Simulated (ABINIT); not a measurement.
**Beyond one shot: AlP (F-43m)**

Aim: iterate the self-energy on AlP (F-43m) and follow the gap from cycle to cycle.

Program: ABINIT 10.8.3. Level of theory: PBE and many-body steps on it, plane waves. Results are calculated unless marked as measured.

The database entry behind the starting cell differs from later determinations by our own check (0.1 to 0.3 % short, probably kX units), so it need not match the best structure at ambient conditions.

## 1. The starting structure

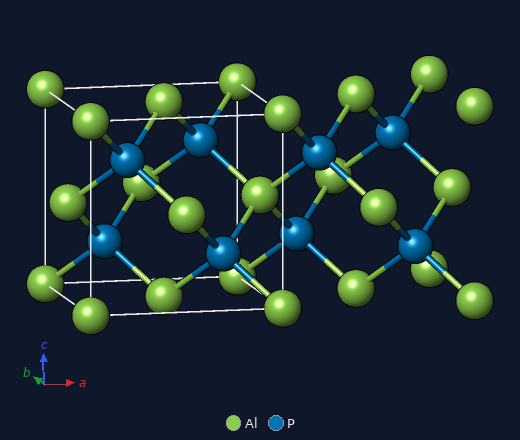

The cell as given, slightly off an axis (aluminium green, phosphorus blue). 2×1×1 cells are drawn. This picture shows the conventional cell, with its axes. Bonds to atoms that aren't drawn are left out. Some periodic images of atoms are drawn too.

The cell and positions come from the Crystallography Open Database and are kept as given unless a step says otherwise.

## 2. Empty states on the mesh, 4×4×4 mesh, 77 bands

This step: ABINIT 10.8.3; DFT, PBE, plane waves, norm-conserving pseudopotentials.

The sums over transitions need many empty states on a uniform mesh; this step solves for them.

run.abi

```
acell 3*1.0 Angstrom
rprim 
  -0.000000000000 2.725500000000 2.725500000000
  2.725500000000 -0.000000000000 2.725500000000
  2.725500000000 2.725500000000 -0.000000000000
ntypat 2
znucl 13 15
natom 2
typat 1 2
xred 
  0.000000000000 0.000000000000 0.000000000000
  0.250000000000 0.250000000000 0.250000000000
pp_dirpath "pseudos"
pseudos "Al.upf, P.upf"
ecut 18
ngkpt 4 4 4
nshiftk 1
shiftk 0 0 0
kptopt 1
chksymbreak 0
irdden 1
istwfk *1
nband 77
prtvol 0
optdriver 6
gwr_task "HDIAGO"
paral_kgb 0
occopt 1
indata_prefix "in"
outdata_prefix "out"
tmpdata_prefix "tmp"
```

Started as:

```
$ OMP_NUM_THREADS=1 mpirun -n 4 abinit run.abi > log
```

Log:

```text
.Version 10.8.3 of ABINIT. v10.8.2 released Aug 2026.

 Symmetries : space group F-4 3 m (#216); Bravais cF (face-center cubic)
[... echo of the input left out ...]
== DATASET  1 ==================================================================
-   mpi_nproc: 4, omp_nthreads: 1 (-1 if OMP is not activated)

--- !DatasetInfo
iteration_state: {dtset: 1, }
dimensions: {natom: 2, nkpt: 8, mband: 77, nsppol: 1, nspinor: 1, nspden: 1, mpw: 1008, }
cutoff_energies: {ecut:  18.0, pawecutdg:  -1.0, }
[...]
Indirect band gap semiconductor
 Fundamental gap:     1.564 (eV)
   VBM:     3.875 (eV) at k: [ 0.0000E+00,  0.0000E+00,  0.0000E+00]
   CBM:     5.439 (eV) at k: [ 5.0000E-01,  5.0000E-01,  0.0000E+00]
 Direct gap:         3.325 (eV) at k: [ 0.0000E+00,  0.0000E+00,  0.0000E+00]

== END DATASET(S) ==============================================================
================================================================================

 -outvars: echo values of variables after computation  --------
           etotal      0.0000000000E+00
            nband          77
             nkpt           8
          spgroup         216
 [... the other variables as echoed above ...]

 Calculation completed.
```

The job ended after 3.7 s (4 MPI ranks of Arm Neoverse V2, shared host; peak memory 0.39 GiB).

Numbers from this step:

* gap: 1.564 eV
* k of the valence top: 0, 0, 0
* k of the conduction bottom: 0.5, 0.5, 0
* least direct gap: 3.325 eV
* k points computed: 8
* lowest point of the top converged band, above the valence top: 68.4039 eV

On this mesh the gap is 1.564 eV.

The density comes from a self-consistent run that is not shown.

## 3. Screening, 4×4×4 mesh, 69 bands, screening to 108.8 eV

The RPA dielectric matrix is built and inverted for each q.

This step: RPA screening on PBE, plane waves, norm-conserving pseudopotentials.

run.abi, as its differences from that of step 2:

```diff
@@ -20,10 +20,11 @@
 chksymbreak 0
-irdden 1
 istwfk *1
-nband 77
-prtvol 0
-optdriver 6
-gwr_task "HDIAGO"
-paral_kgb 0
 occopt 1
+irdwfk 1
+optdriver 3
+nband 69
+ecuteps 4
+inclvkb 2
+awtr 1
+symchi 1
 indata_prefix "in"
```

Log:

```text
.Version 10.8.3 of ABINIT. v10.8.2 released Aug 2026.

 Symmetries : space group F-4 3 m (#216); Bravais cF (face-center cubic)
[... echo of the input left out ...]
== DATASET  1 ==================================================================
-   mpi_nproc: 4, omp_nthreads: 1 (-1 if OMP is not activated)

--- !DatasetInfo
iteration_state: {dtset: 1, }
dimensions: {natom: 2, nkpt: 8, mband: 69, nsppol: 1, nspinor: 1, nspden: 1, mpw: 1008, }
cutoff_energies: {ecut:  18.0, pawecutdg:  -1.0, }
electrons: {nelect:   8.00000000E+00, charge:   0.00000000E+00, occopt:   1.00000000E+00, tsmear:   1.00000000E-02, }

 SCREENING: Calculation of the susceptibility and dielectric matrices

 Based on a program developped by R.W. Godby, V. Olevano, G. Onida, and L. Reining.
 Incorporated in ABINIT by V. Olevano, G.-M. Rignanese, and M. Torrent.
.Using double precision arithmetic ; gwpc =  8

[... cell and pseudopotentials left out ...]
--------------------------------------------------------------------------------

 ==== K-mesh for the wavefunctions ====
 Number of points in the irreducible wedge :     8
[... list of points left out ...]
 Together with 24 symmetry operations and time-reversal symmetry
 yields    64 points in the full Brillouin Zone.

 ==== Q-mesh for the screening function ====
 Number of points in the irreducible wedge :     8
[... list of points left out ...]
 Together with 24 symmetry operations and time-reversal symmetry
 yields    64 points in the full Brillouin Zone.

 setmesh: FFT mesh size selected  =    24x   24x   24
          total number of points  =        13824

 vcoul_init : cutoff-mode = AUXILIARY_FUNCTION
 q-points for optical limit:   1
     1)      0.000010    0.000020    0.000030

- screening: taking advantage of time-reversal symmetry
- Maximum band index for partially occupied states nbvw = 4
- Remaining bands to be divided among processors   nbcw = 65
- Number of bands treated by each node ~16

 Number of electrons calculated from density =    8.0000; Expected =    8.0000
 average of density, n =  0.029277
 r_s =    2.0128
 omega_plasma =   16.5051 [eV]

 calculating chi0 at frequencies [eV] :
  1    0.000000E+00    0.000000E+00
  2    0.000000E+00    1.650509E+01

--------------------------------------------------------------------------------
  q-point number  1        q = ( 0.000000, 0.000000, 0.000000) [r.l.u.]
--------------------------------------------------------------------------------
[... chi0 elements left out ...]
 For q-point:  0.000010 0.000020 0.000030
  dielectric constant =  10.6986
  dielectric constant without local fields =  12.1864

  Average fulfillment of the sum rule on Im[epsilon] for q-point    1 :     82.81  [%]
[... wings left out ...]
  q-point number  2        q = ( 0.250000, 0.000000, 0.000000) [r.l.u.]
--------------------------------------------------------------------------------
[... chi0 elements left out ...]
  Average fulfillment of the sum rule on Im[epsilon] for q-point    2 :     88.98  [%]

 [... 6 further q-points ...]
```

Wall time 4.2 s (4 MPI ranks); peak memory 0.4 GiB.

Numbers from this step:

```
ε∞ with local fields, on this mesh, along the program's q direction : 10.70
the same without local fields                                       : 12.19
plasma frequency                                                    : 16.51 eV
plane waves in the screening matrix                                 : 113
```

Local fields lower ε∞ by 12 %. On a Γ-centred mesh this coarse the value itself is usually too large, while a short band sum pulls it down.

## 4. G0W0

The self-energy is evaluated for the states that the input lists, and the levels follow from it, in one-shot runs by the linearised quasiparticle equation.

This step: G0W0 on PBE, plane waves, norm-conserving pseudopotentials.

run.abi, as its differences from that of step 3:

```diff
@@ -23,8 +23,17 @@
 irdwfk 1
-optdriver 3
+optdriver 4
 nband 69
+gwcalctyp 0
+ecutsigx 18
+symsigma 1
+nkptgw 2
+kptgw 
+  0.0000000000 0.0000000000 0.0000000000
+  0.5000000000 0.5000000000 0.0000000000
+bdgw 
+  2 8
+  3 6
 ecuteps 4
-inclvkb 2
-awtr 1
-symchi 1
+irdscr 1
+ppmodel 1
 indata_prefix "in"
```

Log:

```text
.Version 10.8.3 of ABINIT. v10.8.2 released Aug 2026.

 Symmetries : space group F-4 3 m (#216); Bravais cF (face-center cubic)
[... echo of the input left out ...]
== DATASET  1 ==================================================================
-   mpi_nproc: 4, omp_nthreads: 1 (-1 if OMP is not activated)

--- !DatasetInfo
iteration_state: {dtset: 1, }
dimensions: {natom: 2, nkpt: 8, mband: 69, nsppol: 1, nspinor: 1, nspden: 1, mpw: 1008, }
cutoff_energies: {ecut:  18.0, pawecutdg:  -1.0, }
electrons: {nelect:   8.00000000E+00, charge:   0.00000000E+00, occopt:   1.00000000E+00, tsmear:   1.00000000E-02, }

 SIGMA: Calculation of the GW corrections

 Based on a program developped by R.W. Godby, V. Olevano, G. Onida, and L. Reining.
 Incorporated in ABINIT by V. Olevano, G.-M. Rignanese, and M. Torrent.
.Using double precision arithmetic ; gwpc =  8

[... cell and pseudopotentials left out ...]
--------------------------------------------------------------------------------

 ==== K-mesh for the wavefunctions ====
 Number of points in the irreducible wedge :     8
[... list of points left out ...]
 Together with 24 symmetry operations and time-reversal symmetry
 yields    64 points in the full Brillouin Zone.

 ==== Q-mesh for screening function ====
 Number of points in the irreducible wedge :     8
[... list of points left out ...]
 Together with 24 symmetry operations and time-reversal symmetry
 yields    64 points in the full Brillouin Zone.

 vcoul_init : cutoff-mode = AUXILIARY_FUNCTION
 q-points for optical limit:   1
     1)      0.000010    0.000020    0.000030
 setmesh: FFT mesh size selected  =    27x   27x   27
          total number of points  =        19683

 Number of electrons calculated from density =    8.0000; Expected =    8.0000
 average of density, n =  0.029277
 r_s =    2.0128
 omega_plasma =   16.5051 [eV]

 === KS Band Gaps ===
  >>>> For spin  1
   Minimum direct gap =   3.3252 [eV], located at k-point      :   0.0000  0.0000  0.0000
   Fundamental gap    =   1.5639 [eV], Top of valence bands at :   0.0000  0.0000  0.0000
                                       Bottom of conduction at :   0.5000  0.5000  0.0000
 SIGMA fundamental parameters:
 PLASMON POLE MODEL  1
 number of plane-waves for SigmaX                  965
 number of plane-waves for SigmaC and W            113
 number of plane-waves for wavefunctions           965
 number of bands                                    69
 number of independent spin polarizations            1
 number of spinorial components                      1
 number of k-points in IBZ                           8
 number of q-points in IBZ                           8
 number of symmetry operations                      24
 number of k-points in BZ                           64
 number of q-points in BZ                           64
 number of frequencies for dSigma/dE                 9
 frequency step for dSigma/dE [eV]                0.25
 number of omega for Sigma on real axis              0
 max omega for Sigma on real axis  [eV]           0.00
 zcut for avoiding poles [eV]                     0.10

 EPSILON^-1 parameters (SCR file):
 dimension of the eps^-1 matrix on file            113
 dimension of the eps^-1 matrix used               113
 number of plane-waves for wavefunctions           965
 number of bands                                    69
 number of q-points in IBZ                           8
 number of frequencies                               2
 number of real frequencies                          1
 number of imag frequencies                          1

 matrix elements of self-energy operator (all in [eV])

 Perturbative Calculation

--- !SelfEnergy_ee
iteration_state: {dtset: 1, }
kpoint     : [   0.000,    0.000,    0.000, ]
spin       : 1
KS_gap     :    3.325
QP_gap     :    4.203
Delta_QP_KS:    0.877
data: !SigmaeeData |
     Band     E0 <VxcDFT>   SigX SigC(E0)      Z dSigC/dE  Sig(E)    E-E0       E
        2   3.875 -11.917 -14.194   1.535   0.767  -0.303 -12.486  -0.569   3.306
        3   3.875 -11.917 -14.194   1.535   0.767  -0.303 -12.486  -0.569   3.306
        4   3.875 -11.917 -14.194   1.535   0.767  -0.303 -12.486  -0.569   3.306
        5   7.200 -10.063  -5.461  -4.207   0.781  -0.281  -9.755   0.308   7.508
        6   8.440  -9.549  -4.917  -4.204   0.778  -0.285  -9.215   0.333   8.773
        7   8.440  -9.549  -4.917  -4.204   0.778  -0.285  -9.215   0.333   8.773
        8   8.440  -9.549  -4.917  -4.204   0.778  -0.285  -9.215   0.333   8.773

--- !SelfEnergy_ee
iteration_state: {dtset: 1, }
kpoint     : [   0.500,    0.500,    0.000, ]
spin       : 1
KS_gap     :    3.679
QP_gap     :    4.515
Delta_QP_KS:    0.836
data: !SigmaeeData |
     Band     E0 <VxcDFT>   SigX SigC(E0)      Z dSigC/dE  Sig(E)    E-E0       E
        3   1.760 -10.976 -14.079   2.168   0.757  -0.321 -11.684  -0.709   1.051
        4   1.760 -10.976 -14.079   2.168   0.757  -0.321 -11.684  -0.709   1.051
        5   5.439  -8.285  -4.492  -3.634   0.796  -0.257  -8.158   0.127   5.566
        6   6.343  -9.002  -4.950  -3.709   0.791  -0.264  -8.730   0.272   6.615

== END DATASET(S) ==============================================================
================================================================================

 -outvars: echo values of variables after computation  --------
           etotal      0.0000000000E+00
            nband          69
             nkpt           8
          spgroup         216
 [... the other variables as echoed above ...]

 Calculation completed.
```

Elapsed: 3 s, on 4 MPI ranks; peak memory 0.11 GiB.

Numbers from this step:

```yaml
g0w0_gap_on_the_points_computed: 2.26 eV
starting_gap_on_the_mesh: 1.564 eV
k_of_the_valence_top: 0, 0, 0
k_of_the_conduction_bottom: 0.5, 0.5, 0
z_at_the_valence_top: 0.767
z_at_the_conduction_bottom: 0.796
least_direct_g0w0_gap_on_the_computed_points: 4.202 eV
```

The gap on the mesh goes from 1.56 eV to 2.26 eV, a correction of +0.70 eV.

## 5. QSGW, cycle 1

This step: QSGW on PBE, plane waves, norm-conserving pseudopotentials.

run.abi, as its differences from that of step 4:

```diff
@@ -25,12 +25,24 @@
 nband 69
-gwcalctyp 0
+gwcalctyp 28
 ecutsigx 18
-symsigma 1
-nkptgw 2
+symsigma 0
+nkptgw 8
 kptgw 
   0.0000000000 0.0000000000 0.0000000000
+  0.2500000000 0.0000000000 0.0000000000
+  0.5000000000 0.0000000000 0.0000000000
+  0.2500000000 0.2500000000 0.0000000000
+  0.5000000000 0.2500000000 0.0000000000
+  -0.2500000000 0.2500000000 0.0000000000
   0.5000000000 0.5000000000 0.0000000000
+  -0.2500000000 0.5000000000 0.2500000000
 bdgw 
-  2 8
-  3 6
+  1 10
+  1 10
+  1 10
+  1 10
+  1 10
+  1 10
+  1 10
+  1 10
 ecuteps 4
```

Log:

```text
.Version 10.8.3 of ABINIT. v10.8.2 released Aug 2026.

 Symmetries : space group F-4 3 m (#216); Bravais cF (face-center cubic)
[... echo of the input left out ...]
== DATASET  1 ==================================================================
-   mpi_nproc: 4, omp_nthreads: 1 (-1 if OMP is not activated)

--- !DatasetInfo
iteration_state: {dtset: 1, }
dimensions: {natom: 2, nkpt: 8, mband: 69, nsppol: 1, nspinor: 1, nspden: 1, mpw: 1008, }
cutoff_energies: {ecut:  18.0, pawecutdg:  -1.0, }
electrons: {nelect:   8.00000000E+00, charge:   0.00000000E+00, occopt:   1.00000000E+00, tsmear:   1.00000000E-02, }

 SIGMA: Calculation of the GW corrections

 Based on a program developped by R.W. Godby, V. Olevano, G. Onida, and L. Reining.
 Incorporated in ABINIT by V. Olevano, G.-M. Rignanese, and M. Torrent.
.Using double precision arithmetic ; gwpc =  8

[... cell and pseudopotentials left out ...]
--------------------------------------------------------------------------------

 ==== K-mesh for the wavefunctions ====
 Number of points in the irreducible wedge :     8
[... list of points left out ...]
 Together with 24 symmetry operations and time-reversal symmetry
 yields    64 points in the full Brillouin Zone.

 ==== Q-mesh for screening function ====
 Number of points in the irreducible wedge :     8
[... list of points left out ...]
 Together with 24 symmetry operations and time-reversal symmetry
 yields    64 points in the full Brillouin Zone.

 vcoul_init : cutoff-mode = AUXILIARY_FUNCTION
 q-points for optical limit:   1
     1)      0.000010    0.000020    0.000030
 setmesh: FFT mesh size selected  =    27x   27x   27
          total number of points  =        19683

 Number of electrons calculated from density =    8.0000; Expected =    8.0000
[...]
QP_gap     :    4.775
Delta_QP_KS:    1.095
data: !SigmaeeData |
     Band     E_DFT   <VxcDFT>   E(N-1)  <Hhartree>   SigX  SigC[E(N-1)]    Z     dSigC/dE  Sig[E(N)]  DeltaE  E(N)_pert E(N)_diago
[...]
--- !SelfEnergy_ee
iteration_state: {dtset: 1, }
kpoint     : [  -0.250,    0.500,    0.250, ]
spin       : 1
KS_gap     :    7.154
QP_gap     :    8.347
Delta_QP_KS:    1.193
data: !SigmaeeData |
     Band     E_DFT   <VxcDFT>   E(N-1)  <Hhartree>   SigX  SigC[E(N-1)]    Z     dSigC/dE  Sig[E(N)]  DeltaE  E(N)_pert E(N)_diago
[...]
9    15.185    -9.805    15.185    24.990    -3.439    -6.216     1.000     0.000    -9.655     0.150    15.335    15.339
       10    15.811   -11.138    15.811    26.948    -4.436    -6.009     1.000     0.000   -10.445     0.693    16.504    16.504

 New Fermi energy :        1.604437E-01 Ha ,    4.365896E+00 eV
 New Exchange energy :    -2.228587E+00 Ha ,   -6.064294E+01 eV

 === QP Band Gaps ===
  >>>> For spin  1
   Minimum direct gap =   4.4657 [eV], located at k-point      :   0.0000  0.0000  0.0000
   Fundamental gap    =   2.4669 [eV], Top of valence bands at :   0.0000  0.0000  0.0000
                                       Bottom of conduction at :   0.5000  0.5000  0.0000

 writing QP data on file : out_QPS

 Convergence of QP corrections
 >>>>> For spin  1 <<<<<
.  kptgw no:  1; Maximum DeltaE = (   0.746  -0.003) for band index: 10
.  kptgw no:  2; Maximum DeltaE = (  -0.902  -0.000) for band index:  2
.  kptgw no:  3; Maximum DeltaE = (  -1.113  -0.005) for band index:  2
[...]
.  kptgw no:  7; Maximum DeltaE = (  -1.034  -0.028) for band index:  2
.  kptgw no:  8; Maximum DeltaE = (  -1.004   0.004) for band index:  2

== END DATASET(S) ==============================================================
================================================================================

 -outvars: echo values of variables after computation  --------
           etotal      0.0000000000E+00
            nband          69
             nkpt           8
          spgroup         216
 [... the other variables as echoed above ...]

 Calculation completed.
```

It took 27 s on 4 MPI ranks; peak memory 0.46 GiB; 1.8 min of CPU time.

This step gave:

```yaml
quasiparticle_gap_on_the_mesh: 2.467 eV
gap_of_the_density_functional_on_the_mesh: 1.564 eV
k_of_the_valence_top: 0, 0, 0
k_of_the_conduction_bottom: 0.5, 0.5, 0
z_at_the_valence_top: 1
z_at_the_conduction_bottom: 1
least_direct_quasiparticle_gap_on_the_computed_points: 4.466 eV
```

Against G0W0 in ABINIT (4×4×4 mesh, 69 bands, screening to 108.8 eV, Godby-Needs plasmon pole), the gap moves by +0.207 eV.

(Part 1 of 2 ends here.)

[Paths, hosts, dates, memory and timing lines, banners, echoed tables and standing remarks are left out of the program output.]

[Logs are printed without paths, hosts, clocks, repeated set-up lines and the standing remarks that a program may print on its own settings, such as how far it seeks lower states.]

[Runs of the session that timed out or met a known fault of the program may be left out.]

[Hosts, paths, dates, database ids (printed as entryN), source tags and the programs' standing remarks are cut or masked in the printed files.]

[G0W0 gaps are taken among the corrected bands and points alone; a level outside them can change the order at an edge.]

[Where the unnamed code stands beside ABINIT at settings called matched, ABINIT's density can come from a denser mesh and the files from another edition; pairs whose starting gaps differed by over 0.03 eV were left out, so agreement reads better than it is.]
